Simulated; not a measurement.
**Single-point calculation, with input and output: LaSiI**

The run: single-point calculation of LaSiI (P-3m1, 6 atoms in the cell). Method and program: DFT PBEsol, scalar-relativistic, plane waves, PAW, no spin polarisation.

The structure derives from a Materials Project entry. Figures and captions count atoms from 1; the log counts them from 0 in places.

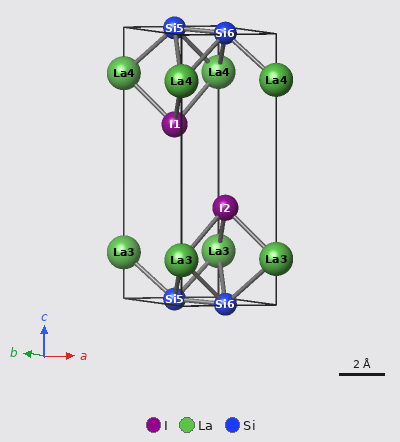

**Figure 1.** The structure as given in the input (ball-and-stick view of the cell of the calculation, seen at an oblique angle; atoms are numbered from 1 in the order of the input). An atom can appear more than once, as a periodic image. Near neighbours in the periodic cell (some may lie outside the picture): I has 3 La at 3.29 Å; La has 3 I at 3.29 Å and 6 Si at 3.16 to 3.25 Å; Si has 6 La at 3.16 to 3.25 Å and 3 Si at 2.46 Å.

## Results in brief

```json
{"quantity": "outcome", "value": "converged"}
{"quantity": "space group (tolerance 0.01 Å)", "value": "P-3m1 (164)"}
{"quantity": "electrons treated", "value": "64"}
{"quantity": "free energy", "value": "−28437.0383 eV"}
{"quantity": "Fermi energy", "value": "8.321 eV"}
{"quantity": "gap on the k-point mesh", "value": "none (metallic)"}
{"quantity": "pressure", "value": "−2.63 GPa"}
{"quantity": "largest force (length of the vector)", "value": "0.322 eV/Å"}
{"quantity": "hardware", "value": "8 threads of Intel Xeon @ 2.50GHz (Skylake/Cascade Lake), 32 GiB of memory available, shared host"}
{"quantity": "wall time", "value": "2.1 s (CPU time 13 s)"}
{"quantity": "peak memory", "value": "0.83 GiB"}
```

## The input
```yaml
crystal:
  lattice:
    - [4.25529868, 0.0, 0.0]
    - [-2.12764934, 3.68519676, 0.0]
    - [0.0, 0.0, 12.14912117]
  atoms:
    - { symbol: I, position: [0.3333333333, 0.6666666667, 0.64966844] }
    - { symbol: I, position: [0.6666666667, 0.3333333333, 0.35033156] }
    - { symbol: La, position: [0.0, 0.0, 0.1696532] }
    - { symbol: La, position: [0.0, 0.0, 0.8303468] }
    - { symbol: Si, position: [0.3333333333, 0.6666666667, 0.00553519] }
    - { symbol: Si, position: [0.6666666667, 0.3333333333, 0.99446481] }
basis:
  ecutwfc: 420
kpoints:
  mp_grid: { grid: [6, 6, 2] }
hamiltonian:
  xc: pbesol
scf:
  occupations: { method: gaussian, width: 0.1 }
output:
  forces: true
  stress: true
  eigenvalues: true
```

Run as:
```bash
dft run input.yaml --threads 8 --pin off --max-ram 14336MiB --backend cpu --events-out ev --progress --plain --runs-dir out
```

## What the program printed
```
Engine: dft, x86_64-unknown-linux-gnu
Pseudopotentials: kind: paw
Pseudopotential: I, paw, valence charge 17, recommended cutoff 420 eV (normal), I.paw
Pseudopotential: La, paw, valence charge 11, recommended cutoff 420 eV (normal), La.paw
Pseudopotential: Si, paw, valence charge 4, recommended cutoff 420 eV (normal), Si.paw
Functional definition: PBEsol
  exchange = pbesol_x
  correlation = pbesol_c
Crystal: 6 atoms, lattice volume = 190.518 Å³
Basis set: ecut = 420 eV, 3719 PW (Γ), exchange–correlation on 60×60×180 points (8 copies of the dense FFT grid, shifted against one another)
Bands: 39, of which v1, the nominal top of the filled ones, is band 32 counted from 1 (31 counted from 0)
Symmetry: 12 space group operations
Space group: P-3m1 (ITA 164), of the structure as read, at distance tolerance 5.8e-5 Å
k-points: 14 of 72
Non-local potential: I, projectors of the file, l = 0: 2, l = 1: 2, l = 2: 2, l = 3: 2
Non-local potential: La, projectors of the file, l = 0: 3, l = 1: 2, l = 2: 2, l = 3: 3
Non-local potential: Si, projectors of the file, l = 0: 2, l = 1: 2, l = 2: 2
PAW form: soft (Blöchl's): semilocal exchange-correlation on the pseudo side does not see the compensation charge
PAW frozen core: I, regenerated for the run's functional, and the local potential with it (the file was generated under x = pbe(κ = 0.804, μ = 0.2195149727645171), c = pbe(β = 0.06672455060314922))
PAW frozen core: La, regenerated for the run's functional, and the local potential with it (the file was generated under x = pbe(κ = 0.804, μ = 0.2195149727645171), c = pbe(β = 0.06672455060314922))
PAW frozen core: Si, regenerated for the run's functional, and the local potential with it (the file was generated under x = pbe(κ = 0.804, μ = 0.2195149727645171), c = pbe(β = 0.06672455060314922))
PAW one-centre angular grid: I, 590 points (default); XC on 64 Gauss nodes
PAW one-centre angular grid: La, 590 points (default); XC on 64 Gauss nodes
PAW one-centre angular grid: Si, 110 points (default); XC on 64 Gauss nodes
Initial density: superposition of atomic densities (neutral atoms: chi_scale 0, normalization atom), corrected by the library's trained network
Initial wavefunctions: pseudopotential atomic-orbital guess
Functional: x = pbesol(κ = 0.804, μ = 0.12345679012345678), c = pbesol(β = 0.046)
SCF iter   1: F=—  HF=-28437.045725 eV  |F-HF|=—  |Δ(HF+E_count)|=         —  Δρ=3.24e-3  dr2=4.49e-2  ethr=1.77e-3  ⟨swp⟩=7.3  Hψ=2312  notcnv=0
preconditioner: auto → LDOS  [metal: Δε(μ)=0.040 eV  Ē_g=9.848 eV  σ=0.100 eV  W_gap=0.21  n_scr=38 (ndim 8)  ℏωp=17.0 eV  f_vac=0.056  D(μ)=4.18/eV (n_scr^D=24)  β→1.0]
SCF iter   2: F=—  HF=-28437.038862 eV  |F-HF|=—  |Δ(HF+E_count)|=   6.86e-3  Δρ=1.05e-3  dr2=3.12e-3  ethr=7.02e-5  ⟨swp⟩=2.0  Hψ=1017  notcnv=0  defer=11
SCF iter   3: F=—  HF=-28437.038719 eV  |F-HF|=—  |Δ(HF+E_count)|=   1.44e-4  Δρ=5.18e-4  dr2=1.56e-3  ethr=4.87e-6  ⟨swp⟩=2.0  Hψ=860  notcnv=0  defer=11
SCF iter   4: F=—  HF=-28437.038445 eV  |F-HF|=—  |Δ(HF+E_count)|=   2.73e-4  Δρ=2.22e-4  dr2=1.41e-4  ethr=2.43e-6  ⟨swp⟩=2.0  Hψ=806  notcnv=0  defer=11
SCF iter   5: F=—  HF=-28437.038410 eV  |F-HF|=—  |Δ(HF+E_count)|=   3.56e-5  Δρ=9.44e-5  dr2=2.91e-5  ethr=2.20e-7  ⟨swp⟩=2.0  Hψ=974  notcnv=0  defer=11
SCF iter   6: F=—  HF=-28437.038290 eV  |F-HF|=—  |Δ(HF+E_count)|=   1.20e-4  Δρ=3.31e-5  dr2=4.77e-6  ethr=4.54e-8  ⟨swp⟩=2.0  Hψ=986  notcnv=0  defer=6
SCF iter   7: F=—  HF=-28437.038289 eV  |F-HF|=—  |Δ(HF+E_count)|=   8.56e-7  Δρ=1.05e-5  dr2=2.42e-7  ethr=7.45e-9  ⟨swp⟩=3.1  Hψ=1082  notcnv=0  defer=5
SCF iter   8: F=-28437.038289 eV  HF=-28437.038289 eV  |F-HF|=2.11e-10  |Δ(HF+E_count)|=   3.92e-8  Δρ=2.68e-6  dr2=1.46e-8  ethr=1.56e-10  ⟨swp⟩=15.1  Hψ=2799  notcnv=0
SCF 1 converged in 8 iterations: F = -28437.038289 eV  dr2 = 1.46e-8
  greatest PAW one-centre occupation: 0.999 electrons in one spin orbital (limit 2), on the I atom at site 1 (counted from 0), in its partial waves of l = 2
SCF converged after 8 iterations
Free energy (F): -28437.038289 eV
Harris-Foulkes:  -28437.038289 eV  (|F-HF|=2.11e-10)
Internal energy: -28437.015595 eV  (E = F + TS)
E sigma→0 (E₀):  -28437.026942 eV
Entropy (-TS):   -0.022694 eV (-3.782 meV/atom)
Fermi energy:    8.321020 eV
--- Per-component energies (eV) ---
  E_band       = -833.771299
  E_kinetic    = 841.791001
  E_local      = -4988.809263  (includes V_loc(G=0)·N_el)
  E_nonlocal   = 68.285884
  E_hartree    = 2430.184182
  E_xc         = -640.463071
  E_vxc        = -645.114821  (∫ρ·V_xc dr)
  E_paw        = -21129.190218  (= ΣΔE_a)
  E_vpaw       = -970.290874  (= ΣTr[D̂ρ^β])
  E_aug_tail   = 0.000019  (compensation charges beyond the density's cutoff)
  E_ewald      = -5020.040553
  E_core_change = 1.226424  (= ΣΔE_core)
  E_smearing   = -0.022694  (= −TS)
  E_closure    = -0.000000  (closes the sum)
  Σ components = -28437.038289   (vs F -28437.038289, Δ=0.00e0)
--- Forces (eV/Å), atoms counted from 1 ---
  atom   1  I      0.00000000     0.00000000     0.32199623
  atom   2  I     -0.00000000    -0.00000000    -0.32199623
  atom   3  La    -0.00000000    -0.00000000     0.01281440
  atom   4  La    -0.00000000     0.00000000    -0.01281440
  atom   5  Si    -0.00000000    -0.00000000     0.03497744
  atom   6  Si    -0.00000000     0.00000000    -0.03497744
  max |Σ_I F_I| component: 8.10e-17 eV/Å
--- Stress (GPa, compression-positive) ---
       -2.713897       0.000000       0.000000
        0.000000      -2.713897       0.000000
        0.000000       0.000000      -2.467145
  P = ⅓ Tr σ = -2.6316 GPa (-26.316 kbar)
--- Band table (eV; the first three rows and the last of 14) ---
  k-point 0: bands = ["-36.9334", "-36.9333", "-36.9326", "-36.9326", "-36.9325", "-36.9325", "-36.9186", "-36.9186", "-36.9186", "-36.9186", "-24.2878", "-24.2745", "-8.4175", "-8.1156", "-7.8460", "-7.8460", "-7.8198", "-7.8198", "-4.7965", "-4.5904", "-1.7314", "4.1282", "4.4023", "5.6075", "5.6075", "6.1543", "6.1543", "6.2214", "6.2519", "6.2519", "7.1313", "7.9671", "8.2401", "8.2401", "9.6033", "9.6033", "9.6191", "10.1105", "10.2973"]
  k-point 1: bands = ["-36.9334", "-36.9333", "-36.9326", "-36.9326", "-36.9325", "-36.9325", "-36.9186", "-36.9186", "-36.9186", "-36.9186", "-24.2878", "-24.2745", "-8.4156", "-8.1183", "-7.8460", "-7.8460", "-7.8198", "-7.8198", "-4.7385", "-4.6517", "-1.7235", "3.7844", "5.2164", "5.6067", "5.6164", "5.6164", "6.0823", "6.0823", "6.3212", "6.3212", "7.0702", "8.2005", "8.2318", "8.2318", "9.5963", "9.5963", "9.6168", "10.0114", "10.3381"]
  k-point 2: bands = ["-36.9333", "-36.9332", "-36.9327", "-36.9327", "-36.9326", "-36.9325", "-36.9186", "-36.9186", "-36.9184", "-36.9184", "-24.2797", "-24.2667", "-8.3595", "-8.0818", "-7.9890", "-7.9376", "-7.8721", "-7.8439", "-4.7032", "-4.5368", "-1.5314", "3.8859", "4.4476", "4.5150", "5.3670", "5.5569", "5.6410", "5.9708", "6.1503", "6.2532", "7.5735", "8.2311", "8.6767", "8.8723", "9.3580", "9.7502", "9.9768", "10.2026", "10.2731"]
  k-point 13: bands = ["-36.9330", "-36.9330", "-36.9328", "-36.9327", "-36.9327", "-36.9326", "-36.9183", "-36.9182", "-36.9182", "-36.9182", "-24.2512", "-24.2393", "-8.2190", "-8.2190", "-8.1430", "-8.1241", "-8.1241", "-7.9266", "-4.4080", "-4.4080", "0.3372", "0.3372", "3.8638", "4.5749", "4.5749", "4.7726", "5.3031", "5.3031", "5.3032", "6.6869", "6.6869", "9.1858", "9.1858", "9.7858", "10.0193", "10.1619", "10.1619", "10.3452", "10.3547"]
```

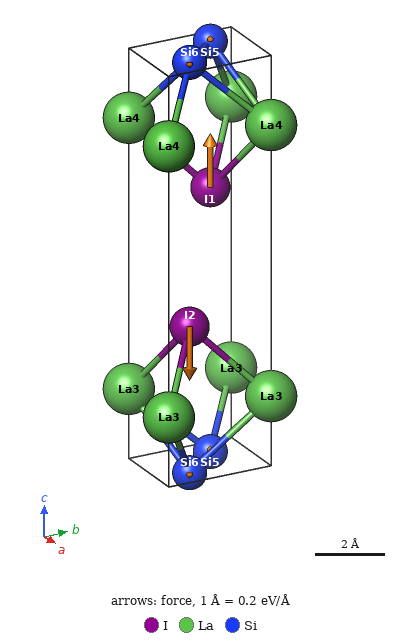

**Figure 2.** Forces on the atoms as orange arrows (ball-and-stick view of the cell of the calculation, seen slightly off an axis; atoms are numbered from 1 in the order of the input); the smallest are left out. The largest act on I1, I2 (0.32 eV/Å). The geometry is not a stationary point of this energy.

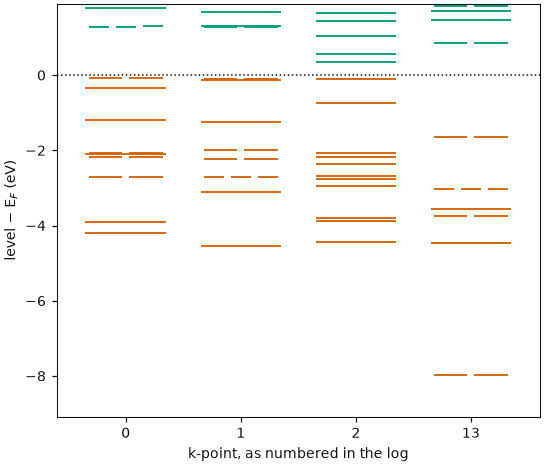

**Figure 3.** Kohn–Sham levels near the Fermi level (dotted) at the few k-points that the log prints; levels within 0.02 eV of each other stand side by side. The system is metallic on the full mesh.
